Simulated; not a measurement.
# BSiF (triplet): wB97M-V, B2PLYP, RPA-PBE over vertical spin and charge gaps and displaced geometries, cc-pVDZ

How well do these functionals follow the top wave-function level for BSiF (triplet) over vertical spin and charge gaps and displaced geometries?

Method: cc-pVDZ, all electrons in the functionals, frozen cores in the correlation of double hybrids and RPA; program: unnamed code, Gaussian basis.

Plan: wB97M-V, B2PLYP, RPA-PBE, at charge 0, triplet; charge 0, singlet; charge 0, quintet; charge 1, doublet; charge 1, quartet; displaced geometry v1; displaced geometry v2.

32 further runs of the same task are left out: 2 for a known fault of the program, 12 that didn't finish, 18 set aside as unsound or not needed. Runs told in other sessions of the task aren't counted.

## 1. The system

The geometry is a PBE0/def2-TZVP stationary point (not a proven minimum).

3 atoms, charge 0, spin multiplicity 3.

Atoms are counted from 1 here; the program's logs count them from 0.

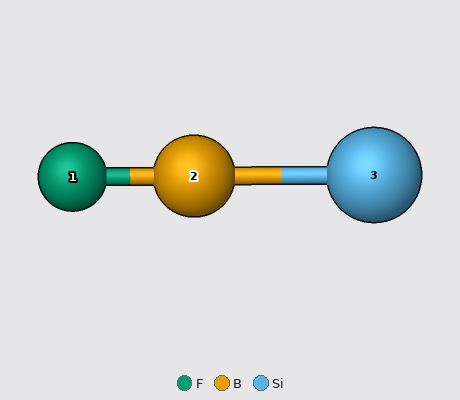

The structure; fluorine teal, boron amber, silicon blue; atoms are numbered from 1 in the order of the file.

No dispersion term is added; wB97M-V holds VV10 nonlocal correlation.

The geometry shown and the zero of energy belong to the point charge 0, triplet. The yardstick, UCCSDT(Q), and other wave-function levels (R restricted, U unrestricted, valence and pair active spaces) come from earlier runs.

## 2. wB97M-V, charge 0, triplet

Input file in.yaml:

```yaml
crystal:
  periodic: [false, false, false]
  atoms:
    - {symbol: F, position_ang: [0.000000, 0.000000, 1.485424]}
    - {symbol: B, position_ang: [0.000000, 0.000000, 0.205103]}
    - {symbol: Si, position_ang: [0.000000, 0.000000, -1.690526]}
basis:
  gaussian: {orbitals: cc-pVDZ}
magnetization: {spin_polarized: true, initial_magnetization: 2}
hamiltonian: {xc: {name: wB97M-V}}
output: {forces: true, orbitals: {seedname: orbitals}}
```

On the command line:

```console
dft run in.yaml --threads 1 --pin off --events-out ev --progress --plain --max-ram 2393MiB
```

The log of the run (excerpt; [...] marks lines left out):

```text
Functional definition: wB97M-V
  name "wB97M-V"
  cite "Mardirossian & Head-Gordon, J. Chem. Phys. 144, 214110 (2016) doi:10.1063/1.4952647"
  cite "Becke, J. Chem. Phys. 107, 8554 (1997) doi:10.1063/1.475007"
  cite "Vydrov & Van Voorhis, J. Chem. Phys. 133, 244103 (2010) doi:10.1063/1.3521275"
  # Of w^i u^j: cxij and so on, Table III.
[...]
  gx(w, u) = 1 - cx + cx01*u + cx10*w
  gss(w, u) = css00 + css04*u^4 + css10*w + css20*w^2 + css43*w^4*u^3
  gos(w, u) = cos00 + cos10*w + (cos20 + cos21*u)*w^2 + (cos60 + cos61*u)*w^6
[...]
      + integral(e_c_pw_mod_opposite_spin*gos(b97_w_opposite, b97_u_opposite)) + vv10(b, c)
445 factors; integrals over basis functions are off by at most 1.1e-3 eV
130 factors; integrals over basis functions are off by at most 1.5e-5 eV
[...]
mean field -11267.61181485 eV, -414.0770967342 hartree, gradient 4.9e-5 eV, S^2 2.002819; 0 other end points of the search recorded, 0 dependent functions left out
[...]
reference -11267.61184411 eV, -414.0770978093 hartree; 15, 13 occupied and 31, 33 virtual orbitals, 445 factors
Total energy: -11267.61184411 eV, -414.0770978093 hartree
Atom 0 at     0.000000     0.000000     1.485424 Å, force     0.000000     0.000000     0.845760 eV/Å
Atom 1 at     0.000000     0.000000     0.205103 Å, force    -0.000000     0.000000    -0.624240 eV/Å
Atom 2 at     0.000000     0.000000    -1.690526 Å, force    -0.000000     0.000000    -0.221520 eV/Å
Dipole moment:     0.000000    -0.000000     0.214160 e Å
```

Wall time 11 s (1 thread of Arm Neoverse N1, shared host).

From the report: ⟨S²⟩ of the determinant 2.003 (pure triplet: 2.00).

## 3. wB97M-V, charge 0, singlet

in.yaml, as its differences from that of step 2:

```diff
@@ -8,4 +8,4 @@
   gaussian: {orbitals: cc-pVDZ}
-magnetization: {spin_polarized: true, initial_magnetization: 2}
+magnetization: {spin_polarized: true, initial_magnetization: 0}
 hamiltonian: {xc: {name: wB97M-V}}
-output: {forces: true, orbitals: {seedname: orbitals}}
+output: {orbitals: {seedname: orbitals}}
```

Launched as before.

The log of the run (excerpt; [...] marks lines left out):

```text
Functional definition: wB97M-V
  name "wB97M-V"
  cite "Mardirossian & Head-Gordon, J. Chem. Phys. 144, 214110 (2016) doi:10.1063/1.4952647"
  cite "Becke, J. Chem. Phys. 107, 8554 (1997) doi:10.1063/1.475007"
  cite "Vydrov & Van Voorhis, J. Chem. Phys. 133, 244103 (2010) doi:10.1063/1.3521275"
  # Of w^i u^j: cxij and so on, Table III.
[...]
  gx(w, u) = 1 - cx + cx01*u + cx10*w
  gss(w, u) = css00 + css04*u^4 + css10*w + css20*w^2 + css43*w^4*u^3
  gos(w, u) = cos00 + cos10*w + (cos20 + cos21*u)*w^2 + (cos60 + cos61*u)*w^6
[...]
      + integral(e_c_pw_mod_opposite_spin*gos(b97_w_opposite, b97_u_opposite)) + vv10(b, c)
445 factors; integrals over basis functions are off by at most 1.1e-3 eV
130 factors; integrals over basis functions are off by at most 1.5e-5 eV
[...]
mean field -11267.29545178 eV, -414.0654706057 hartree, gradient 4.0e-5 eV, S^2 1.001707; 5 other end points of the search recorded, 0 dependent functions left out
reference -11267.29548138 eV, -414.0654716937 hartree; 14, 14 occupied and 32, 32 virtual orbitals, 445 factors
Total energy: -11267.29548138 eV, -414.0654716937 hartree
```

It took 26 s on 1 thread of Arm Neoverse N1, shared host.

From the report: ⟨S²⟩ of the determinant 1.002 (pure singlet: 0.00). The determinant of wB97M-V (⟨S²⟩ 1.00) is far from a pure spin state, so its energy mixes those of several spin states; that is harmless only where they are near-degenerate.

From charge 0, triplet: +30.5 kJ/mol.

## 4. wB97M-V, charge 0, quintet

in.yaml, as its differences from that of step 3:

```diff
@@ -8,4 +8,4 @@
   gaussian: {orbitals: cc-pVDZ}
-magnetization: {spin_polarized: true, initial_magnetization: 0}
+magnetization: {spin_polarized: true, initial_magnetization: 4}
 hamiltonian: {xc: {name: wB97M-V}}
-output: {orbitals: {seedname: orbitals}}
+output: {forces: true, orbitals: {seedname: orbitals}}
```

The command is unchanged.

The log of the run (excerpt; [...] marks lines left out):

```text
Functional definition: wB97M-V
  name "wB97M-V"
  cite "Mardirossian & Head-Gordon, J. Chem. Phys. 144, 214110 (2016) doi:10.1063/1.4952647"
  cite "Becke, J. Chem. Phys. 107, 8554 (1997) doi:10.1063/1.475007"
  cite "Vydrov & Van Voorhis, J. Chem. Phys. 133, 244103 (2010) doi:10.1063/1.3521275"
  # Of w^i u^j: cxij and so on, Table III.
[...]
  gx(w, u) = 1 - cx + cx01*u + cx10*w
  gss(w, u) = css00 + css04*u^4 + css10*w + css20*w^2 + css43*w^4*u^3
  gos(w, u) = cos00 + cos10*w + (cos20 + cos21*u)*w^2 + (cos60 + cos61*u)*w^6
[...]
      + integral(e_c_pw_mod_opposite_spin*gos(b97_w_opposite, b97_u_opposite)) + vv10(b, c)
445 factors; integrals over basis functions are off by at most 1.1e-3 eV
130 factors; integrals over basis functions are off by at most 1.5e-5 eV
[...]
mean field -11262.81713066 eV, -413.9008953402 hartree, gradient 3.4e-5 eV, S^2 6.002750; 0 other end points of the search recorded, 0 dependent functions left out
[...]
reference -11262.81715936 eV, -413.9008963948 hartree; 16, 12 occupied and 30, 34 virtual orbitals, 445 factors
Total energy: -11262.81715936 eV, -413.9008963948 hartree
Atom 0 at     0.000000     0.000000     1.485424 Å, force     0.000000     0.000000     2.587946 eV/Å
Atom 1 at     0.000000     0.000000     0.205103 Å, force    -0.000000     0.000000    -1.487450 eV/Å
Atom 2 at     0.000000     0.000000    -1.690526 Å, force    -0.000000     0.000000    -1.100496 eV/Å
Dipole moment:    -0.000000    -0.000000    -0.258579 e Å
```

Run time: 12 s. Hardware: 1 thread of Arm Neoverse N1, shared host.

From the report: ⟨S²⟩ of the determinant 6.003 (pure quintet: 6.00).

From charge 0, triplet: +462.6 kJ/mol.

## 5. wB97M-V, charge 1, doublet

in.yaml, as its differences from that of step 4:

```diff
@@ -8,3 +8,4 @@
   gaussian: {orbitals: cc-pVDZ}
-magnetization: {spin_polarized: true, initial_magnetization: 4}
+total_charge: 1
+magnetization: {spin_polarized: true, initial_magnetization: 1}
 hamiltonian: {xc: {name: wB97M-V}}
```

The command is unchanged.

The log of the run (excerpt; [...] marks lines left out):

```text
Functional definition: wB97M-V
  name "wB97M-V"
  cite "Mardirossian & Head-Gordon, J. Chem. Phys. 144, 214110 (2016) doi:10.1063/1.4952647"
  cite "Becke, J. Chem. Phys. 107, 8554 (1997) doi:10.1063/1.475007"
  cite "Vydrov & Van Voorhis, J. Chem. Phys. 133, 244103 (2010) doi:10.1063/1.3521275"
  # Of w^i u^j: cxij and so on, Table III.
[...]
  gx(w, u) = 1 - cx + cx01*u + cx10*w
  gss(w, u) = css00 + css04*u^4 + css10*w + css20*w^2 + css43*w^4*u^3
  gos(w, u) = cos00 + cos10*w + (cos20 + cos21*u)*w^2 + (cos60 + cos61*u)*w^6
[...]
      + integral(e_c_pw_mod_opposite_spin*gos(b97_w_opposite, b97_u_opposite)) + vv10(b, c)
445 factors; integrals over basis functions are off by at most 1.1e-3 eV
130 factors; integrals over basis functions are off by at most 1.5e-5 eV
[...]
mean field -11259.27481350 eV, -413.7707175856 hartree, gradient 4.1e-5 eV, S^2 0.751309; 1 other end points of the search recorded, 0 dependent functions left out
[...]
reference -11259.27484504 eV, -413.7707187445 hartree; 14, 13 occupied and 32, 33 virtual orbitals, 445 factors
Total energy: -11259.27484504 eV, -413.7707187445 hartree
Atom 0 at     0.000000     0.000000     1.485424 Å, force     0.000000    -0.000000    -1.471923 eV/Å
Atom 1 at     0.000000     0.000000     0.205103 Å, force    -0.000000     0.000000     4.283138 eV/Å
Atom 2 at     0.000000     0.000000    -1.690526 Å, force    -0.000000     0.000000    -2.811215 eV/Å
Dipole moment:     0.000000    -0.000000    -0.433838 e Å
```

Wall time 11 s (1 thread of Arm Neoverse N1, shared host).

From the report: ⟨S²⟩ of the determinant 0.751 (pure doublet: 0.75).

From charge 0, triplet: +804.4 kJ/mol.

## 6. wB97M-V, charge 1, quartet

in.yaml, as its differences from that of step 5:

```diff
@@ -9,3 +9,3 @@
 total_charge: 1
-magnetization: {spin_polarized: true, initial_magnetization: 1}
+magnetization: {spin_polarized: true, initial_magnetization: 3}
 hamiltonian: {xc: {name: wB97M-V}}
```

Launched as before.

The log of the run (excerpt; [...] marks lines left out):

```text
Functional definition: wB97M-V
  name "wB97M-V"
  cite "Mardirossian & Head-Gordon, J. Chem. Phys. 144, 214110 (2016) doi:10.1063/1.4952647"
  cite "Becke, J. Chem. Phys. 107, 8554 (1997) doi:10.1063/1.475007"
  cite "Vydrov & Van Voorhis, J. Chem. Phys. 133, 244103 (2010) doi:10.1063/1.3521275"
  # Of w^i u^j: cxij and so on, Table III.
[...]
  gx(w, u) = 1 - cx + cx01*u + cx10*w
  gss(w, u) = css00 + css04*u^4 + css10*w + css20*w^2 + css43*w^4*u^3
  gos(w, u) = cos00 + cos10*w + (cos20 + cos21*u)*w^2 + (cos60 + cos61*u)*w^6
[...]
      + integral(e_c_pw_mod_opposite_spin*gos(b97_w_opposite, b97_u_opposite)) + vv10(b, c)
445 factors; integrals over basis functions are off by at most 1.1e-3 eV
130 factors; integrals over basis functions are off by at most 1.5e-5 eV
[...]
mean field -11257.78331978 eV, -413.7159062024 hartree, gradient 3.7e-5 eV, S^2 3.751048; 0 other end points of the search recorded, 0 dependent functions left out
[...]
reference -11257.78334945 eV, -413.7159072928 hartree; 15, 12 occupied and 31, 34 virtual orbitals, 445 factors
Total energy: -11257.78334945 eV, -413.7159072928 hartree
Atom 0 at     0.000000     0.000000     1.485424 Å, force     0.000000     0.000000    -1.122790 eV/Å
Atom 1 at     0.000000     0.000000     0.205103 Å, force    -0.000000    -0.000000     0.330249 eV/Å
Atom 2 at     0.000000     0.000000    -1.690526 Å, force    -0.000000     0.000000     0.792542 eV/Å
Dipole moment:     0.000000    -0.000000    -0.730560 e Å
```

Run time: 12 s. Hardware: 1 thread of Arm Neoverse N1, shared host.

From the report: ⟨S²⟩ of the determinant 3.751 (pure quartet: 3.75).

From charge 0, triplet: +948.3 kJ/mol.

## 7. wB97M-V, displaced geometry v1

Input file in.yaml:

```yaml
crystal:
  periodic: [false, false, false]
  atoms:
    - {symbol: F, position_ang: [-0.015433, -0.009008, 1.507063]}
    - {symbol: B, position_ang: [-0.016266, -0.025151, 0.215589]}
    - {symbol: Si, position_ang: [0.031698, 0.034159, -1.722653]}
basis:
  gaussian: {orbitals: cc-pVDZ}
magnetization: {spin_polarized: true, initial_magnetization: 2}
hamiltonian: {xc: {name: wB97M-V}}
output: {forces: true, orbitals: {seedname: orbitals}}
```

The command is unchanged.

The log of the run (excerpt; [...] marks lines left out):

```text
Functional definition: wB97M-V
  name "wB97M-V"
  cite "Mardirossian & Head-Gordon, J. Chem. Phys. 144, 214110 (2016) doi:10.1063/1.4952647"
  cite "Becke, J. Chem. Phys. 107, 8554 (1997) doi:10.1063/1.475007"
  cite "Vydrov & Van Voorhis, J. Chem. Phys. 133, 244103 (2010) doi:10.1063/1.3521275"
  # Of w^i u^j: cxij and so on, Table III.
[...]
  gx(w, u) = 1 - cx + cx01*u + cx10*w
  gss(w, u) = css00 + css04*u^4 + css10*w + css20*w^2 + css43*w^4*u^3
  gos(w, u) = cos00 + cos10*w + (cos20 + cos21*u)*w^2 + (cos60 + cos61*u)*w^6
[...]
      + integral(e_c_pw_mod_opposite_spin*gos(b97_w_opposite, b97_u_opposite)) + vv10(b, c)
445 factors; integrals over basis functions are off by at most 1.0e-3 eV
130 factors; integrals over basis functions are off by at most 1.6e-5 eV
[...]
mean field -11267.60782016 eV, -414.0769499319 hartree, gradient 7.9e-5 eV, S^2 2.002758; 0 other end points of the search recorded, 0 dependent functions left out
[...]
reference -11267.60784939 eV, -414.0769510063 hartree; 15, 13 occupied and 31, 33 virtual orbitals, 445 factors
Total energy: -11267.60784939 eV, -414.0769510063 hartree
Atom 0 at    -0.015433    -0.009008     1.507063 Å, force    -0.033588    -0.054538     0.217101 eV/Å
Atom 1 at    -0.016266    -0.025151     0.215589 Å, force     0.069496     0.109294    -0.760189 eV/Å
Atom 2 at     0.031698     0.034159    -1.722653 Å, force    -0.035907    -0.054756     0.543088 eV/Å
Dipole moment:    -0.005815    -0.007622     0.197130 e Å
```

Run time: 11 s. Hardware: 1 thread of Arm Neoverse N1, shared host.

From the report: ⟨S²⟩ of the determinant 2.003 (pure triplet: 2.00).

From charge 0, triplet: +0.4 kJ/mol.

## 8. wB97M-V, displaced geometry v2

Input file in.yaml:

```yaml
crystal:
  periodic: [false, false, false]
  atoms:
    - {symbol: F, position_ang: [0.084376, 0.005225, 1.480421]}
    - {symbol: B, position_ang: [-0.080498, 0.013599, 0.211694]}
    - {symbol: Si, position_ang: [-0.003878, -0.018825, -1.692115]}
basis:
  gaussian: {orbitals: cc-pVDZ}
magnetization: {spin_polarized: true, initial_magnetization: 2}
hamiltonian: {xc: {name: wB97M-V}}
output: {orbitals: {seedname: orbitals}}
```

The command is unchanged.

The log of the run (excerpt; [...] marks lines left out):

```text
Functional definition: wB97M-V
  name "wB97M-V"
  cite "Mardirossian & Head-Gordon, J. Chem. Phys. 144, 214110 (2016) doi:10.1063/1.4952647"
  cite "Becke, J. Chem. Phys. 107, 8554 (1997) doi:10.1063/1.475007"
  cite "Vydrov & Van Voorhis, J. Chem. Phys. 133, 244103 (2010) doi:10.1063/1.3521275"
  # Of w^i u^j: cxij and so on, Table III.
[...]
  gx(w, u) = 1 - cx + cx01*u + cx10*w
  gss(w, u) = css00 + css04*u^4 + css10*w + css20*w^2 + css43*w^4*u^3
  gos(w, u) = cos00 + cos10*w + (cos20 + cos21*u)*w^2 + (cos60 + cos61*u)*w^6
[...]
      + integral(e_c_pw_mod_opposite_spin*gos(b97_w_opposite, b97_u_opposite)) + vv10(b, c)
445 factors; integrals over basis functions are off by at most 1.0e-3 eV
130 factors; integrals over basis functions are off by at most 1.6e-5 eV
[...]
mean field -11267.58625539 eV, -414.0761574412 hartree, gradient 7.1e-5 eV, S^2 2.002952; 0 other end points of the search recorded, 0 dependent functions left out
reference -11267.58628446 eV, -414.0761585095 hartree; 15, 13 occupied and 31, 33 virtual orbitals, 445 factors
Total energy: -11267.58628446 eV, -414.0761585095 hartree
```

Wall time 11 s (1 thread of Arm Neoverse N1, shared host).

From the report: ⟨S²⟩ of the determinant 2.003 (pure triplet: 2.00).

From charge 0, triplet: +2.5 kJ/mol.

## 9. B2PLYP, charge 0, triplet

Input file in.yaml:

```yaml
crystal:
  periodic: [false, false, false]
  atoms:
    - {symbol: F, position_ang: [0.000000, 0.000000, 1.485424]}
    - {symbol: B, position_ang: [0.000000, 0.000000, 0.205103]}
    - {symbol: Si, position_ang: [0.000000, 0.000000, -1.690526]}
basis:
  gaussian: {orbitals: cc-pVDZ}
magnetization: {spin_polarized: true, initial_magnetization: 2}
hamiltonian: {xc: {name: B2PLYP}}
correlation: {electrons: outside_noble_gas}
```

The command is unchanged.

The log of the run (excerpt; [...] marks lines left out):

```text
Functional definition: B2PLYP
  name "B2PLYP"
  cite "Grimme, J. Chem. Phys. 124, 034108 (2006) doi:10.1063/1.2148954"
  cite "Becke, Phys. Rev. A 38, 3098 (1988) doi:10.1103/PhysRevA.38.3098"
  cite "Lee, Yang & Parr, Phys. Rev. B 37, 785 (1988) doi:10.1103/PhysRevB.37.785"
[...]
445 factors; integrals over basis functions are off by at most 1.1e-3 eV
[...]
mean field -11260.00471366 eV, -413.7975409217 hartree, gradient 2.1e-6 eV, S^2 2.010835; 0 other end points of the search recorded, 0 dependent functions left out
7 core orbitals not correlated: weight in the atoms' cores, before any rotation towards them, 1.000 or more for the frozen orbitals, at most 0.000 for the correlated occupied ones
reference -11260.00482632 eV, -413.7975450618 hartree; 8, 6 occupied and 31, 33 virtual orbitals, 445 factors
second order -10.54552000 eV of doubles, -0.00000000 eV of singles
Total energy: -11262.85211672 eV, -413.9021810540 hartree
```

Wall time 2.6 s (1 thread of Arm Neoverse N1, shared host).

From the report: ⟨S²⟩ of the determinant 2.011 (pure triplet: 2.00).

## 10. B2PLYP, charge 0, singlet

in.yaml, as its differences from that of step 9:

```diff
@@ -8,3 +8,3 @@
   gaussian: {orbitals: cc-pVDZ}
-magnetization: {spin_polarized: true, initial_magnetization: 2}
+magnetization: {spin_polarized: true, initial_magnetization: 0}
 hamiltonian: {xc: {name: B2PLYP}}
```

The command is unchanged.

The log of the run (excerpt; [...] marks lines left out):

```text
Functional definition: B2PLYP
  name "B2PLYP"
  cite "Grimme, J. Chem. Phys. 124, 034108 (2006) doi:10.1063/1.2148954"
  cite "Becke, Phys. Rev. A 38, 3098 (1988) doi:10.1103/PhysRevA.38.3098"
  cite "Lee, Yang & Parr, Phys. Rev. B 37, 785 (1988) doi:10.1103/PhysRevB.37.785"
[...]
445 factors; integrals over basis functions are off by at most 1.1e-3 eV
[...]
mean field -11259.78044967 eV, -413.7892993721 hartree, gradient 1.0e-6 eV, S^2 1.008386; 4 other end points of the search recorded, 0 dependent functions left out
7 core orbitals not correlated: weight in the atoms' cores, before any rotation towards them, 1.000 or more for the frozen orbitals, at most 0.000 for the correlated occupied ones
reference -11259.78056175 eV, -413.7893034911 hartree; 7, 7 occupied and 32, 32 virtual orbitals, 445 factors
second order -10.58886192 eV of doubles, -0.00000000 eV of singles
Total energy: -11262.63955447 eV, -413.8943695355 hartree
```

Wall time 8 s (1 thread of Arm Neoverse N1, shared host).

From the report: ⟨S²⟩ of the determinant 1.008 (pure singlet: 0.00). The determinant of B2PLYP (⟨S²⟩ 1.01) is far from a pure spin state, so its energy mixes those of several spin states; that is harmless only where they are near-degenerate.

From charge 0, triplet: +20.5 kJ/mol.

## 11. B2PLYP, charge 0, quintet

in.yaml, as its differences from that of step 10:

```diff
@@ -8,3 +8,3 @@
   gaussian: {orbitals: cc-pVDZ}
-magnetization: {spin_polarized: true, initial_magnetization: 0}
+magnetization: {spin_polarized: true, initial_magnetization: 4}
 hamiltonian: {xc: {name: B2PLYP}}
```

Launched as before.

The log of the run (excerpt; [...] marks lines left out):

```text
Functional definition: B2PLYP
  name "B2PLYP"
  cite "Grimme, J. Chem. Phys. 124, 034108 (2006) doi:10.1063/1.2148954"
  cite "Becke, Phys. Rev. A 38, 3098 (1988) doi:10.1103/PhysRevA.38.3098"
  cite "Lee, Yang & Parr, Phys. Rev. B 37, 785 (1988) doi:10.1103/PhysRevB.37.785"
[...]
445 factors; integrals over basis functions are off by at most 1.1e-3 eV
[...]
mean field -11255.70037613 eV, -413.6393594351 hartree, gradient 1.3e-6 eV, S^2 6.006347; 0 other end points of the search recorded, 0 dependent functions left out
7 core orbitals not correlated: weight in the atoms' cores, before any rotation towards them, 1.000 or more for the frozen orbitals, at most 0.000 for the correlated occupied ones
reference -11255.70048769 eV, -413.6393635348 hartree; 9, 5 occupied and 30, 34 virtual orbitals, 445 factors
second order -9.52483814 eV of doubles, -0.00000000 eV of singles
Total energy: -11258.27219399 eV, -413.7338719980 hartree
```

Run time: 2.8 s. Hardware: 1 thread of Arm Neoverse N1, shared host.

From the report: ⟨S²⟩ of the determinant 6.006 (pure quintet: 6.00).

From charge 0, triplet: +441.9 kJ/mol.

## 12. B2PLYP, charge 1, doublet

in.yaml, as its differences from that of step 11:

```diff
@@ -8,3 +8,4 @@
   gaussian: {orbitals: cc-pVDZ}
-magnetization: {spin_polarized: true, initial_magnetization: 4}
+total_charge: 1
+magnetization: {spin_polarized: true, initial_magnetization: 1}
 hamiltonian: {xc: {name: B2PLYP}}
```

Same command.

The log of the run (excerpt; [...] marks lines left out):

```text
Functional definition: B2PLYP
  name "B2PLYP"
  cite "Grimme, J. Chem. Phys. 124, 034108 (2006) doi:10.1063/1.2148954"
  cite "Becke, Phys. Rev. A 38, 3098 (1988) doi:10.1103/PhysRevA.38.3098"
  cite "Lee, Yang & Parr, Phys. Rev. B 37, 785 (1988) doi:10.1103/PhysRevB.37.785"
[...]
445 factors; integrals over basis functions are off by at most 1.1e-3 eV
[...]
mean field -11251.73709081 eV, -413.4937113860 hartree, gradient 2.7e-6 eV, S^2 0.755301; 2 other end points of the search recorded, 0 dependent functions left out
7 core orbitals not correlated: weight in the atoms' cores, before any rotation towards them, 1.000 or more for the frozen orbitals, at most 0.000 for the correlated occupied ones
reference -11251.73720274 eV, -413.4937154994 hartree; 7, 6 occupied and 32, 33 virtual orbitals, 445 factors
second order -10.17051805 eV of doubles, -0.00000000 eV of singles
Total energy: -11254.48324262 eV, -413.5946306035 hartree
```

Wall time 4.9 s (1 thread of Arm Neoverse N1, shared host).

From the report: ⟨S²⟩ of the determinant 0.755 (pure doublet: 0.75).

From charge 0, triplet: +807.5 kJ/mol.

(Continued in part 2 of 2.)
